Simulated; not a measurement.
# Single-point calculation, with input and output: InP$_{3}$

The run: single-point calculation of InP$_{3}$ (C2/m, 8 atoms in the cell). Method and program: DFT, PBE, dispersion d3bjatm, plane waves, PAW, no spin polarisation.

The structure derives from an entry of the Crystallography Open Database. Figures and captions count atoms from 1; the log counts them from 0 in places.

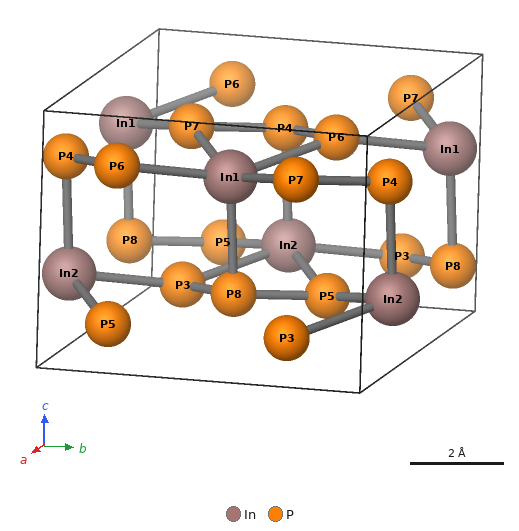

Figure 1. The structure (ball-and-stick view of the cell 2 times as large as that of the calculation, set on its symmetry axes, seen slightly off an axis; atoms are numbered from 1 in the order of the input).

## The input
```yaml
crystal:
  lattice:
    - [3.6864706401, 2.1234338767, 3.3293297328]
    - [-3.6864706401, 2.1234338767, 3.3293297328]
    - [0.0, -4.4370805568, 3.45135542]
  atoms:
    - { symbol: In, position: [0.266734639, 0.266734639, 0.2818901147] }
    - { symbol: In, position: [0.733265361, 0.733265361, 0.7181098853] }
    - { symbol: P, position: [0.7958219649, 0.2434064061, 0.8020307143] }
    - { symbol: P, position: [0.7927370274, 0.7927370274, 0.243346401] }
    - { symbol: P, position: [0.2434064061, 0.7958219649, 0.8020307143] }
    - { symbol: P, position: [0.2041780351, 0.7565935939, 0.1979692857] }
    - { symbol: P, position: [0.7565935939, 0.2041780351, 0.1979692857] }
    - { symbol: P, position: [0.2072629726, 0.2072629726, 0.756653599] }
basis:
  ecutwfc: 420
kpoints:
  mp_grid: { grid: [6, 6, 6] }
hamiltonian:
  xc: pbe
  dispersion: d3bjatm
scf:
  occupations: { method: cold, width: 0.2 }
  n_extra_bands: 4
output:
  forces: true
  eigenvalues: true
  stress: true
```

Machine: 2 threads of Intel Xeon @ 2.50GHz (Skylake/Cascade Lake), 189 GiB of memory available, shared host.

Run as:
```bash
dft run input.yaml --threads 2 --pin off --max-ram 5120MiB --backend cpu --events-out ev --progress --plain --runs-dir out
```

## The program's output
```
scf.n_extra_bands = 4 over 28 filled bands (N_el = 56.0): the run solves 32 bands
Engine: dft, x86_64-unknown-linux-gnu
Pseudopotentials: kind: paw
Pseudopotential: In, paw, valence charge 13, recommended cutoff 420 eV (normal), In.paw
Pseudopotential: P, paw, valence charge 5, recommended cutoff 420 eV (normal), P.paw
Functional definition: PBE
  parameter kappa = 0.804
  parameter beta = 0.06672455060314922
  exchange = pbe_x(kappa = kappa, mu = beta*pi^2/3)
  correlation = pbe_c(beta = beta)
Crystal: 8 atoms, lattice volume = 162.951 Å³
Basis set: ecut = 420 eV, 3181 PW (Γ), exchange–correlation on 80×80×80 points (8 copies of the dense FFT grid, shifted against one another)
Bands: 32, of which v1, the nominal top of the filled ones, is band 28 counted from 1 (27 counted from 0)
Symmetry: 4 space group operations
Space group: C2/m (ITA 12), of the structure as read, at distance tolerance 5.5e-5 Å
k-points: 68 of 216
Non-local potential: In, projectors of the file, l = 0: 2, l = 1: 2, l = 2: 2, l = 3: 2
Non-local potential: P, projectors of the file, l = 0: 2, l = 1: 2, l = 2: 2
PAW form: soft (Blöchl's): semilocal exchange-correlation on the pseudo side does not see the compensation charge
PAW one-centre angular grid: In, 590 points (default); XC on 64 Gauss nodes
PAW one-centre angular grid: P, 110 points (default); XC on 64 Gauss nodes
Initial density: superposition of atomic densities (neutral atoms: chi_scale 0, normalization atom), corrected by the library's trained network
Initial wavefunctions: pseudopotential atomic-orbital guess
Functional: x = pbe(κ = 0.804, μ = 0.2195149727645171), c = pbe(β = 0.06672455060314922)
SCF iter   1: F=—  HF=-15733.218917 eV  |F-HF|=—  |Δ(HF+E_count)|=         —  Δρ=2.34e-3  dr2=1.10e-2  ethr=1.77e-3  ⟨swp⟩=8.1  Hψ=11069  notcnv=0
preconditioner: auto → Kerker (q_TF=auto, 2.283 Å⁻¹)  [metal: Δε(μ)=0.023 eV  Ē_g=10.776 eV  σ=0.200 eV  W_gap=0.08  n_scr=28 (ndim 8)  ℏωp=21.8 eV  f_vac=0.000  D(μ)=1.19/eV (n_scr^D=2)]
SCF iter   2: F=—  HF=-15733.215378 eV  |F-HF|=—  |Δ(HF+E_count)|=   3.54e-3  S|Δr|=    0.00e0  Δρ=1.34e-3  dr2=3.71e-3  ethr=1.96e-5  ⟨swp⟩=2.5  Hψ=4545  notcnv=0
SCF iter   3: F=—  HF=-15733.215090 eV  |F-HF|=—  |Δ(HF+E_count)|=   2.89e-4  S|Δr|=    0.00e0  Δρ=3.18e-4  dr2=1.80e-4  ethr=6.63e-6  ⟨swp⟩=2.0  Hψ=3198  notcnv=0
SCF iter   4: F=—  HF=-15733.215083 eV  |F-HF|=—  |Δ(HF+E_count)|=   6.51e-6  S|Δr|=    0.00e0  Δρ=1.36e-4  dr2=3.10e-5  ethr=3.22e-7  ⟨swp⟩=2.0  Hψ=4101  notcnv=0
SCF iter   5: F=—  HF=-15733.215069 eV  |F-HF|=—  |Δ(HF+E_count)|=   1.46e-5  S|Δr|=    0.00e0  Δρ=3.79e-5  dr2=2.69e-6  ethr=5.53e-8  ⟨swp⟩=2.0  Hψ=4041  notcnv=0
SCF iter   6: F=—  HF=-15733.215069 eV  |F-HF|=—  |Δ(HF+E_count)|=   3.06e-7  S|Δr|=    0.00e0  Δρ=1.01e-5  dr2=3.24e-7  ethr=4.80e-9  ⟨swp⟩=2.0  Hψ=4133  notcnv=0
SCF iter   7: F=-15733.215069 eV  HF=-15733.215069 eV  |F-HF|=2.85e-9  |Δ(HF+E_count)|=   1.31e-7  S|Δr|=    0.00e0  Δρ=2.96e-6  dr2=2.39e-8  ethr=1.79e-10  ⟨swp⟩=8.9  Hψ=10613  notcnv=0
SCF 1 converged in 7 iterations: F = -15733.215069 eV  dr2 = 2.39e-8
  greatest PAW one-centre occupation: 0.983 electrons in one spin orbital (limit 2), on the In atom at site 1 (counted from 0), in its partial waves of l = 2
```

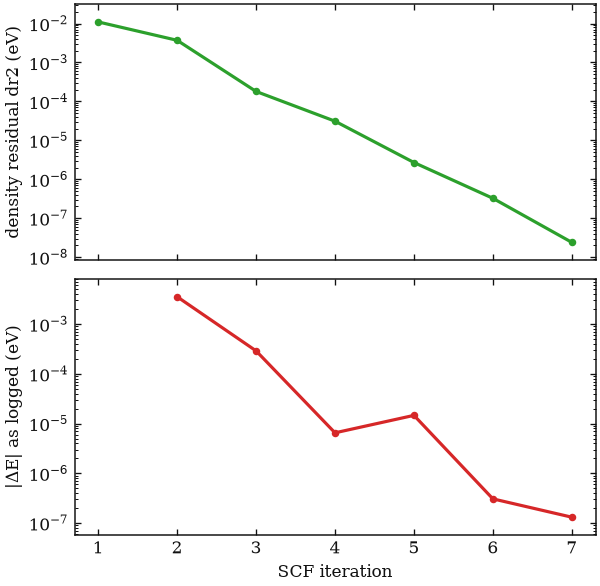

Figure 2. Convergence of the self-consistent field: density residual dr2 and size of the energy change against the SCF iteration. The residual falls at every step.

```
SCF converged after 7 iterations
Stability not checked: this state was not tested for a lower state beside it, because cold or Methfessel-Paxton smearing, or corrected tetrahedra, fill the levels in a way that the test cannot read (fill_not_monotonic; see scf.lower_state_search)
Free energy (F): -15733.215069 eV
Harris-Foulkes:  -15733.215069 eV  (|F-HF|=2.85e-9)
Internal energy: -15733.238420 eV  (E = F + TS)
E sigma→0 (E₀):  -15733.222853 eV
Entropy (-TS):   0.023351 eV (2.919 meV/atom)
Fermi energy:    8.020492 eV
Step filling:    the computed levels leave a gap of 0.0081 eV = 0.0 smearing widths at the electron count; against every level under it full and every level over it empty, smearing changes F+E_penalty+E_count by +6.867 meV and its σ→0 estimate by -0.917 meV
--- Per-component energies (eV) ---
  E_band       = -31.012792
  E_kinetic    = 905.693769
  E_local      = -2903.153634  (includes V_loc(G=0)·N_el)
  E_nonlocal   = 938.345270
  E_hartree    = 1121.704767
  E_xc         = -798.450632
  E_vxc        = -561.954621  (∫ρ·V_xc dr)
  E_paw        = -11726.848667  (= ΣΔE_a)
  E_vpaw       = -653.352749  (= ΣTr[D̂ρ^β])
  E_aug_tail   = 0.000070  (compensation charges beyond the density's cutoff)
  E_ewald      = -3267.729724
  E_disp       = -2.799640  (pairwise vdW)
  E_smearing   = 0.023351  (= −TS)
  E_closure    = -0.000000  (closes the sum)
  Σ components = -15733.215069   (vs F -15733.215069, Δ=0.00e0)
--- Forces (eV/Å), atoms counted from 1 ---
  atom   1  In     0.00000000     0.00599362     0.00555312
  atom   2  In     0.00000000    -0.00599362    -0.00555312
  atom   3  P     -0.01138016    -0.00708245    -0.00454419
  atom   4  P      0.00000000    -0.00093267    -0.01676472
  atom   5  P      0.01138016    -0.00708245    -0.00454419
  atom   6  P      0.01138016     0.00708245     0.00454419
  atom   7  P     -0.01138016     0.00708245     0.00454419
  atom   8  P      0.00000000     0.00093267     0.01676472
  max |Σ_I F_I| component: 3.25e-19 eV/Å
--- Stress (GPa, compression-positive) ---
       -0.196578       0.000000       0.000000
        0.000000      -2.336165       0.615780
        0.000000       0.615780      -1.781283
  P = ⅓ Tr σ = -1.4380 GPa (-14.380 kbar)
--- Band table (eV; the first three rows and the last of 68) ---
  k-point 0: bands = ["-6.3759", "-6.3710", "-6.2648", "-6.2494", "-6.1796", "-6.1670", "-6.1615", "-6.1480", "-6.1384", "-6.1265", "-5.9947", "-3.4205", "-3.2792", "-0.1937", "-0.1918", "0.3600", "1.5845", "3.0472", "3.2260", "3.7880", "4.6174", "4.9179", "4.9303", "5.9415", "6.0177", "6.0851", "7.3571", "7.4437", "7.6742", "7.8448", "10.2805", "10.3284"]
  k-point 1: bands = ["-6.3834", "-6.3682", "-6.2698", "-6.2477", "-6.1802", "-6.1744", "-6.1607", "-6.1468", "-6.1406", "-6.1302", "-5.8805", "-3.6118", "-3.2596", "-0.4050", "-0.2577", "0.5977", "1.8417", "2.9317", "3.2553", "3.7977", "4.4435", "4.9077", "5.2832", "5.4373", "5.8597", "6.4158", "6.8793", "7.2953", "7.7347", "8.8982", "10.6607", "10.7428"]
  k-point 2: bands = ["-6.3974", "-6.3496", "-6.2832", "-6.2451", "-6.1821", "-6.1776", "-6.1580", "-6.1462", "-6.1435", "-6.1343", "-5.6286", "-4.0293", "-3.2180", "-0.5565", "-0.3924", "0.7156", "2.4342", "2.9260", "3.4494", "3.5884", "4.0486", "4.7630", "5.3831", "5.6067", "5.7019", "6.2135", "6.8130", "6.9790", "8.6241", "9.6810", "10.9252", "11.1343"]
  k-point 67: bands = ["-6.3078", "-6.2501", "-6.2484", "-6.2315", "-6.2289", "-6.1781", "-6.1733", "-6.1592", "-6.1543", "-6.1422", "-4.9816", "-3.7355", "-3.7050", "-1.3900", "-1.3390", "-0.1735", "1.0032", "1.1920", "4.6403", "5.0221", "5.3349", "6.3067", "6.3598", "7.0157", "7.9138", "8.2377", "8.2757", "8.2902", "9.6055", "9.7443", "9.8328", "9.9041"]
```

## Results in brief

| quantity | value |
| --- | --- |
| outcome | converged |
| space group (tolerance 0.01 Å) | C2/m (12) |
| electrons treated | 56 |
| free energy | −15733.2151 eV |
| Fermi energy | 8.020 eV |
| gap on the k-point mesh | none (metallic) |
| pressure | −1.44 GPa |
| largest force (length of the vector) | 0.017 eV/Å |
| wall time | 24 s (CPU time 45 s) |
| peak memory | 0.59 GiB |

## Notes

Settings chosen away from the usual ones: hamiltonian.dispersion set to d3bjatm; scf.occupations.method set to cold (from gaussian); scf.occupations.width set to 0.2 (from 0.1); scf.n_extra_bands set to 4. These settings are looser than, or depart from, a standard set-up, so the numbers are not reference values for this system.
